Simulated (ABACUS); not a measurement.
## Run report: Re, band-structure run

- system: Re (P6₃/mmc, 2 atoms in the cell)
- method: Kohn-Sham DFT of a periodic cell, BP86, PseudoDojo NC SR 0.5 PBE standard, no spin polarisation (ABACUS 3.10.1)

The structure derives from an entry of the Crystallography Open Database. It belongs to a series of runs on one base structure; here: bands on the converged density.

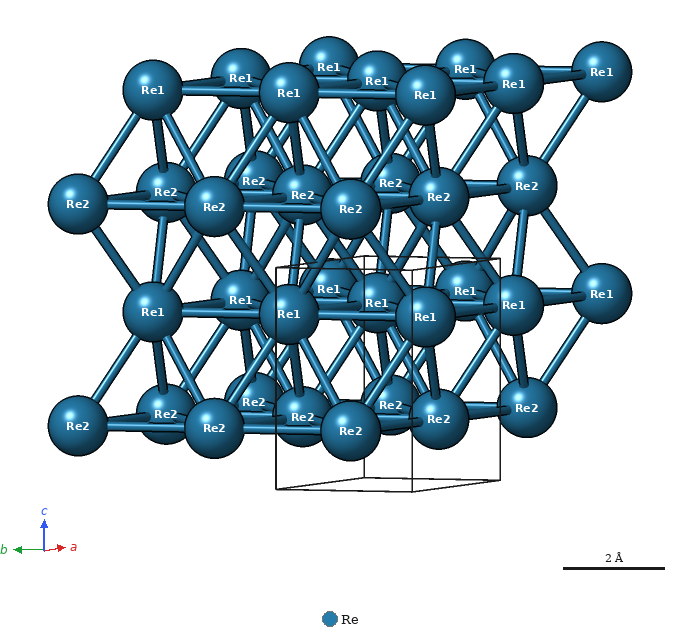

Fig. 1: The input geometry (ball-and-stick view of the cell of the calculation, repeated 3 × 3 × 2, seen at an oblique angle; atoms are numbered from 1 in the order of the input).

## Input
```
INPUT_PARAMETERS
suffix              Re
calculation         nscf
basis_type          pw
pseudo_dir          ./
symmetry            -1
dft_functional      GGA_X_B88+GGA_C_P86
ecutwfc             73.0
pseudo_rcut         10
nspin               1
nbands              25
ks_solver           dav
smearing_method     fd
smearing_sigma      0.00367493
scf_thr             1e-08
scf_nmax            100
mixing_type         broyden
mixing_beta         0.7
init_chg            file
pw_diag_thr         1e-07
out_band            1
kpar                4
```

## File STRU
```
ATOMIC_SPECIES
Re 186.2070 Re.upf

LATTICE_CONSTANT
1.8897261246

LATTICE_VECTORS
2.7608000000 0.0000000000 0.0000000000
-1.3804000000 2.3909229348 0.0000000000
0.0000000000 0.0000000000 4.4582000000

ATOMIC_POSITIONS
Direct

Re
0.0
2
0.6666666667 0.3333333333 0.7500000000 1 1 1
0.3333333333 0.6666666667 0.2500000000 1 1 1
```

## File KPT
```
K_POINTS
12
Line
0.00000000 0.00000000 0.00000000 10 // G
0.50000000 0.00000000 0.00000000 10 // M
0.33333333 0.33333333 0.00000000 10 // K
0.00000000 0.00000000 0.00000000 10 // G
0.00000000 0.00000000 0.50000000 10 // A
0.50000000 0.00000000 0.50000000 10 // L
0.33333333 0.33333333 0.50000000 10 // H
0.00000000 0.00000000 0.50000000 1 // A
0.50000000 0.00000000 0.50000000 10 // L
0.50000000 0.00000000 0.00000000 1 // M
0.33333333 0.33333333 0.00000000 10 // K
0.33333333 0.33333333 0.50000000 1 // H
```

Launch command:
```bash
OMP_NUM_THREADS=1 mpirun -np 4 abacus > log
```

## What the program printed
```
ABACUS v3.10.1

               Atomic-orbital Based Ab-initio Computation at UStc

 ------------------------------------------------------------------------------------

 READING GENERAL INFORMATION
                           global_out_dir = OUT.Re/
                           global_in_card = INPUT
                               pseudo_dir = ./
                              orbital_dir =
                                    DSIZE = 4
                                    GSIZE = 1

 READING UNITCELL INFORMATION
                                    ntype = 1
                  lattice constant (Bohr) = 1.88973
              lattice constant (Angstrom) = 1

 READING ATOM TYPE 1
                               atom label = Re
                      L=0, number of zeta = 1
                      L=1, number of zeta = 1
                      L=2, number of zeta = 1
             number of atom for this type = 2

                        TOTAL ATOM NUMBER = 2
DIRECT COORDINATES
    atom                   x                   y                   z     mag                  vx                  vy                  vz
taud_Re1            0.6666666667        0.3333333333        0.7500000000  0.0000        0.0000000000        0.0000000000        0.0000000000
taud_Re2            0.3333333333        0.6666666667        0.2500000000  0.0000        0.0000000000        0.0000000000        0.0000000000

                          Volume (Bohr^3) = 198.59
                             Volume (A^3) = 29.4279

 Lattice vectors: (Cartesian coordinate: in unit of a_0)
              +2.7608                  +0                  +0
              -1.3804            +2.39092                  +0
                   +0                  +0             +4.4582
 Reciprocal vectors: (Cartesian coordinate: in unit of 2 pi/a_0)
            +0.362214           +0.209124                  -0
                   -0           +0.418249                  -0
                   +0                  -0           +0.224306
 The esolver type has been set to : ksdft_pw

                PAO radial cut off (Bohr) = 10

 Read in pseudopotential file is Re.upf
                     pseudopotential type = NC
          exchange-correlation functional = PBE
                 nonlocal core correction = 1
                        valence electrons = 15
                                     lmax = 3
                           number of zeta = 4
                     number of projectors = 8
                           L of projector = 0
                           L of projector = 0
                           L of projector = 1
                           L of projector = 1
                           L of projector = 2
                           L of projector = 2
                           L of projector = 3
                           L of projector = 3
 XC functional updated to : GGA_X_B88+GGA_C_P86
          exchange-correlation functional = GGA_X_B88+GGA_C_P86
     initial pseudo atomic orbital number = 20

 SETUP THE ELECTRONS NUMBER
            electron number of element Re = 15
      total electron number of element Re = 30
            AUTOSET number of electrons:  = 30
                           occupied bands = 15
                                   NBANDS = 25
                                   NLOCAL = 18

%%%%%%%%%%%%%%%%%%%%%%%%%%%%%%%%%%%%%%%%%%%%%%%%%%%%%%%%%%%%%%%%%%%%%%%%%%%%%%%%%%%%%%%%%%%%%%%%%%%%%%%%%%
 Warning: the number of valence electrons in pseudopotential > 7 for Re: [Xe] 4f14 5d5 6s2
 Pseudopotentials with additional electrons can yield (more) accurate outcomes, but may be less efficient.
 If you're confident that your chosen pseudopotential is appropriate, you can safely ignore this warning.
%%%%%%%%%%%%%%%%%%%%%%%%%%%%%%%%%%%%%%%%%%%%%%%%%%%%%%%%%%%%%%%%%%%%%%%%%%%%%%%%%%%%%%%%%%%%%%%%%%%%%%%%%%

 SETUP THE PLANE WAVE BASIS
 energy cutoff for charge/potential (unit:Ry) = 292
            fft grid for charge/potential = [ 30, 30, 45 ]
                        fft grid division = [ 1, 1, 1 ]
        big fft grid for charge/potential = [ 30, 30, 45 ]
                                     nbxx = 40500
                                     nrxx = 40500

 SETUP PLANE WAVES FOR CHARGE/POTENTIAL
                    number of plane waves = 16659
                         number of sticks = 547

 PARALLEL PW FOR CHARGE/POTENTIAL
     PROC   COLUMNS(POT)             PW
        1            547          16659
 --------------- sum -------------------
        1            547          16659
                            number of |g| = 859
                                  max |g| = 26.3427
                                  min |g| = 0

----------- Double Check Mixing Parameters Begin ------------
mixing_type: broyden
mixing_beta: 0.7
mixing_gg0: 1
mixing_gg0_min: 0.1
mixing_ndim: 8
----------- Double Check Mixing Parameters End ------------

 SETUP K-POINTS
                                    nspin = 1
                                   nkstot = 93
K-POINTS DIRECT COORDINATES
 KPOINTS    DIRECT_X    DIRECT_Y    DIRECT_Z  WEIGHT
       1  0.00000000  0.00000000  0.00000000  1.0000
       2  0.05000000  0.00000000  0.00000000  1.0000
       3  0.10000000  0.00000000  0.00000000  1.0000
       4  0.15000000  0.00000000  0.00000000  1.0000
       5  0.20000000  0.00000000  0.00000000  1.0000
       6  0.25000000  0.00000000  0.00000000  1.0000
       7  0.30000000  0.00000000  0.00000000  1.0000
       8  0.35000000  0.00000000  0.00000000  1.0000
       9  0.40000000  0.00000000  0.00000000  1.0000
      10  0.45000000  0.00000000  0.00000000  1.0000
      11  0.50000000  0.00000000  0.00000000  1.0000
      12  0.48333333  0.03333333  0.00000000  1.0000
      13  0.46666667  0.06666667  0.00000000  1.0000
      14  0.45000000  0.10000000  0.00000000  1.0000
      15  0.43333333  0.13333333  0.00000000  1.0000
      16  0.41666666  0.16666666  0.00000000  1.0000
      17  0.40000000  0.20000000  0.00000000  1.0000
      18  0.38333333  0.23333333  0.00000000  1.0000
      19  0.36666666  0.26666666  0.00000000  1.0000
      20  0.35000000  0.30000000  0.00000000  1.0000
      21  0.33333333  0.33333333  0.00000000  1.0000
      22  0.30000000  0.30000000  0.00000000  1.0000
      23  0.26666666  0.26666666  0.00000000  1.0000
      24  0.23333333  0.23333333  0.00000000  1.0000
      25  0.20000000  0.20000000  0.00000000  1.0000
      26  0.16666666  0.16666666  0.00000000  1.0000
      27  0.13333333  0.13333333  0.00000000  1.0000
      28  0.10000000  0.10000000  0.00000000  1.0000
      29  0.06666667  0.06666667  0.00000000  1.0000
      30  0.03333333  0.03333333  0.00000000  1.0000
[... 63 further k points ...]

           k-point number in this process = 24
       minimum distributed K point number = 23

[... K-POINTS CARTESIAN COORDINATES: 24 rows ...]

[... K-POINTS DIRECT COORDINATES: 24 rows ...]

 SETUP PLANE WAVES FOR WAVE FUNCTIONS
     energy cutoff for wavefunc (unit:Ry) = 73
              fft grid for wave functions = [ 30, 30, 45 ]
                    number of plane waves = 2755
                         number of sticks = 163

 PARALLEL PW FOR WAVE FUNCTIONS
     PROC   COLUMNS(POT)             PW
        1            163           2755
 --------------- sum -------------------
        1            163           2755

 SETUP NONLOCAL PSEUDOPOTENTIALS IN PLANE WAVE BASIS
 Re non-local projectors:
 projector 1 L=0
 projector 2 L=0
 projector 3 L=1
 projector 4 L=1
 projector 5 L=2
 projector 6 L=2
 projector 7 L=3
 projector 8 L=3
      TOTAL NUMBER OF NONLOCAL PROJECTORS = 64

 Init Non-Local PseudoPotential table :
 Init Non-Local-Pseudopotential done.

                                     npwx = 2121

 Make real space PAO into reciprocal space.
       max mesh points in Pseudopotential = 1001
     dq(describe PAO in reciprocal space) = 0.01
                                    max q = 1030

 number of pseudo atomic orbitals for Re is 4
WARNING: norm of atomic wavefunction # 3 of atomic type Re is 0.999994, renormalized
WARNING: norm of atomic wavefunction # 4 of atomic type Re is 0.999936, renormalized

 -------------------------------------------
 NONSELF-CONSISTENT
 -------------------------------------------
                                 init_chg = file
 try to read charge from file
 Read in the charge density: OUT.Re//Re-CHARGE-DENSITY.restart

 PW ALGORITHM --------------- ION=   1  ELEC=   1--------------------------------
 k(1/93) Iter steps (avg)=16 threshold=1e-07
 k(2/93) Iter steps (avg)=15 threshold=1e-07
 k(3/93) Iter steps (avg)=20 threshold=1e-07
 k(4/93) Iter steps (avg)=21 threshold=1e-07
 k(5/93) Iter steps (avg)=24 threshold=1e-07
 k(6/93) Iter steps (avg)=28 threshold=1e-07
 k(7/93) Iter steps (avg)=27 threshold=1e-07
 k(8/93) Iter steps (avg)=10 threshold=1e-07
 k(9/93) Iter steps (avg)=10 threshold=1e-07
 k(10/93) Iter steps (avg)=10 threshold=1e-07
 k(11/93) Iter steps (avg)=11 threshold=1e-07
 k(12/93) Iter steps (avg)=10 threshold=1e-07
 k(13/93) Iter steps (avg)=11 threshold=1e-07
 k(14/93) Iter steps (avg)=10 threshold=1e-07
 k(15/93) Iter steps (avg)=12 threshold=1e-07
 k(16/93) Iter steps (avg)=13 threshold=1e-07
 k(17/93) Iter steps (avg)=14 threshold=1e-07
 k(18/93) Iter steps (avg)=15 threshold=1e-07
 k(19/93) Iter steps (avg)=19 threshold=1e-07
 k(20/93) Iter steps (avg)=19 threshold=1e-07
 k(21/93) Iter steps (avg)=25 threshold=1e-07
 k(22/93) Iter steps (avg)=22 threshold=1e-07
 k(23/93) Iter steps (avg)=16 threshold=1e-07
 k(24/93) Iter steps (avg)=17 threshold=1e-07
[... levels at 24 k points of this process ...]

 Density error is 0.00000000000
                          Error Threshold = 1.00000000000e-07
----------------------------------------------------------
     Energy           Rydberg                 eV
----------------------------------------------------------
 E_KohnSham     -347.4936600930      -4727.8937961405
 E_KS(sigma->0) -347.4928245040      -4727.8824273678
 E_Harris       -347.4936600930      -4727.8937961405
 E_band         -10.2490835388       -139.4459354057
 E_one_elec     -35.2232661918       -479.2371223796
 E_Hartree      38.0221177310        517.3174511685
 E_xc           -69.6292699104       -947.3548183613
 E_Ewald        -280.6615705437      -3818.5965690229
 E_entropy(-TS) -0.0016711782        -0.0227375452
 E_descf        0.0000000000         0.0000000000
 E_exx          0.0000000000         0.0000000000
 E_Fermi        1.7737545774         24.1331691058
----------------------------------------------------------

 charge density convergence is achieved
 final etot is -4727.8937961 eV
 EFERMI = 24.133169106 eV

 STATE ENERGY(eV) AND OCCUPATIONS    NSPIN == 1
 1/24 kpoint (Cartesian) = 0.0000 0.0000 0.0000 (2069 pws)
       1       -55.7389      0.0215054
       2       -55.6160      0.0215054
       3       -18.2132      0.0215054
       4       -17.1533      0.0215054
       5       -17.1533      0.0215054
       6       -16.9776      0.0215054
       7       -16.9776      0.0215054
       8       -16.9619      0.0215054
       9        14.3036      0.0215054
      10        17.5075      0.0215054
      11        22.5172      0.0215054
      12        22.5241      0.0215054
      13        22.5241      0.0215054
      14        23.3554      0.0215054
      15        23.3554      0.0215054
      16        24.2767     0.00115364
      17        24.2767     0.00115364
      18        24.8368    1.66251e-08
      19        27.4575    2.87005e-31
      20        27.4575    2.87005e-31
      21        34.0409    1.88509e-88
      22        37.6724        0.00000
      23        39.6267        0.00000
      24        41.2020        0.00000
      25        46.0731        0.00000

 2/24 kpoint (Cartesian) = 0.018111 0.010456 0.0000 (2069 pws)
       1       -55.7365      0.0215054
       2       -55.6149      0.0215054
       3       -18.2036      0.0215054
       4       -17.1759      0.0215054
       5       -17.1606      0.0215054
       6       -17.0012      0.0215054
       7       -16.9809      0.0215054
       8       -16.9659      0.0215054
       9        14.4079      0.0215054
      10        17.6054      0.0215054
      11        22.1940      0.0215054
      12        22.6175      0.0215054
      13        22.8125      0.0215054
      14        23.2795      0.0215054
      15        23.4438      0.0215054
      16        24.1002      0.0141775
      17        24.1958     0.00477840
      18        24.5140    1.05697e-05
      19        27.5138    9.31007e-32
      20        27.9631    1.16411e-35
      21        34.0415    1.86233e-88
      22        37.9048        0.00000
      23        39.7747        0.00000
      24        41.3739        0.00000
      25        44.8992        0.00000

 3/24 kpoint (Cartesian) = 0.036221 0.020912 0.0000 (2075 pws)
       1       -55.7293      0.0215054
       2       -55.6116      0.0215054
       3       -18.1752      0.0215054
       4       -17.2416      0.0215054
       5       -17.1816      0.0215054
       6       -17.0692      0.0215054
       7       -16.9908      0.0215054
       8       -16.9780      0.0215054
       9        14.7132      0.0215054
      10        17.8843      0.0215054
      11        21.8163      0.0215054
      12        22.8951      0.0215054
      13        23.0038      0.0215054
      14        23.1897      0.0215054
      15        23.3609      0.0215054
      16        23.7060      0.0215012
      17        23.9787      0.0205691
      18        24.2288     0.00276924
      19        27.6587    5.12706e-33
      20        29.0149    8.51842e-45
      21        34.0185    2.95127e-88
      22        38.5625        0.00000
      23        40.1787        0.00000
      24        41.8914        0.00000
      25        43.5476        0.00000

 4/24 kpoint (Cartesian) = 0.054332 0.031369 0.0000 (2090 pws)
       1       -55.7179      0.0215054
       2       -55.6067      0.0215054
       3       -18.1295      0.0215054
       4       -17.3435      0.0215054
       5       -17.2136      0.0215054
       6       -17.1732      0.0215054
       7       -17.0068      0.0215054
       8       -16.9983      0.0215054
       9        15.1959      0.0215054
      10        18.2910      0.0215054
      11        21.4298      0.0215054
      12        22.4490      0.0215054
      13        22.7438      0.0215054
      14        23.3490      0.0215054
      15        23.5484      0.0215052
      16        23.6795      0.0215029
      17        23.9931      0.0202743
      18        24.1326      0.0108092
      19        27.8433    1.27982e-34
      20        30.2304    2.35686e-55
      21        33.9250    1.91466e-87
      22        39.4974        0.00000
      23        40.6222        0.00000
      24        42.5555        0.00000
      25        42.7178        0.00000

 5/24 kpoint (Cartesian) = 0.072443 0.041825 0.0000 (2104 pws)
       1       -55.7032      0.0215054
       2       -55.6008      0.0215054
       3       -18.0687      0.0215054
       4       -17.4715      0.0215054
       5       -17.3012      0.0215054
       6       -17.2528      0.0215054
       7       -17.0278      0.0215054
       8       -17.0269      0.0215054
       9        15.8139      0.0215054
      10        18.7020      0.0215054
      11        21.1464      0.0215054
      12        21.5761      0.0215054
      13        22.4647      0.0215054
      14        23.3493      0.0215054
      15        23.7355      0.0214978
      16        23.9648      0.0207891
      17        24.0499      0.0180879
      18        24.7069    2.23227e-07
      19        28.0254    3.34949e-36
      20        31.4911    2.64264e-66
      21        33.7412    7.55776e-86
      22        40.0896        0.00000
      23        40.3968        0.00000
      24        42.5662        0.00000
      25        42.5955        0.00000

 6/24 kpoint (Cartesian) = 0.090553 0.052281 0.0000 (2096 pws)
       1       -55.6864      0.0215054
       2       -55.5947      0.0215054
       3       -17.9961      0.0215054
       4       -17.6127      0.0215054
       5       -17.4392      0.0215054
       6       -17.2951      0.0215054
       7       -17.0637      0.0215054
       8       -17.0517      0.0215054
       9        16.5016      0.0215054
      10        18.9092      0.0215054
      11        20.7948      0.0215054
      12        21.1179      0.0215054
      13        22.3173      0.0215054
      14        23.0258      0.0215054
      15        23.4749      0.0215053
      16        24.6953    2.81631e-07
      17        24.7193    1.74300e-07
      18        25.4029    2.01355e-13
      19        28.1810    1.48969e-37
      20        32.7377    3.93369e-77
      21        33.4968    1.00177e-83
      22        39.1684        0.00000
      23        39.6375        0.00000
      24        41.2875        0.00000
      25        43.2949        0.00000

[... levels at 18 further k points ...]

 --------------------------------------------
 !FINAL_ETOT_IS -4727.893796140454 eV
 --------------------------------------------

 Output bands in file: OUT.Re/BANDS_1.dat
```

## Standard output
```
ABACUS v3.10.1

               Atomic-orbital Based Ab-initio Computation at UStc

 dft_functional readin is: GGA_X_B88+GGA_C_P86
 dft_functional in pseudopot file is: PBE
 Please make sure this is what you need

%%%%%%%%%%%%%%%%%%%%%%%%%%%%%%%%%%%%%%%%%%%%%%%%%%%%%%%%%%%%%%%%%%%%%%%%%%%%%%%%%%%%%%%%%%%%%%%%%%%%%%%%%
 Warning: the number of valence electrons in pseudopotential > 7 for Re: [Xe] 4f14 5d5 6s2
 Pseudopotentials with additional electrons can yield (more) accurate outcomes, but may be less efficient.
 If you're confident that your chosen pseudopotential is appropriate, you can safely ignore this warning.
%%%%%%%%%%%%%%%%%%%%%%%%%%%%%%%%%%%%%%%%%%%%%%%%%%%%%%%%%%%%%%%%%%%%%%%%%%%%%%%%%%%%%%%%%%%%%%%%%%%%%%%%%

 UNIFORM GRID DIM        : 30 * 30 * 45
 UNIFORM GRID DIM(BIG)   : 30 * 30 * 45
func,idGGA_X_B88 106
func,idGGA_C_P86 132
 ---------------------------------------------------------
 ---------------------------------------------------------
 SPIN    KPOINTS         PROCESSORS  THREADS
 1       93              4           4
 ---------------------------------------------------------
 Use plane wave basis
 ---------------------------------------------------------
 ELEMENT NATOM       XC
 Re      2
 ---------------------------------------------------------
 Initial plane wave basis and FFT box
 ---------------------------------------------------------
 -------------------------------------------
 NONSELF-CONSISTENT :
 -------------------------------------------
 START CHARGE      : file
 ITER       ETOT/eV          EDIFF/eV         DRHO     TIME/s
 DA1     -4.72789380e+03   0.00000000e+00   0.0000e+00   6.19
```

## Results in brief

```tsv
quantity	value
outcome	converged
space group (tolerance 0.01 Å)	P6₃/mmc (194)
electrons treated	30
Fermi energy of the self-consistent step	24.073 eV
hardware	4 threads of Intel Xeon (Sapphire Rapids), 16 GiB of memory available, shared host
wall time	6.8 s (CPU time 26 s)
peak memory	0.36 GiB
```

## Notes

Spin–orbit coupling is left out, which matters for Re.
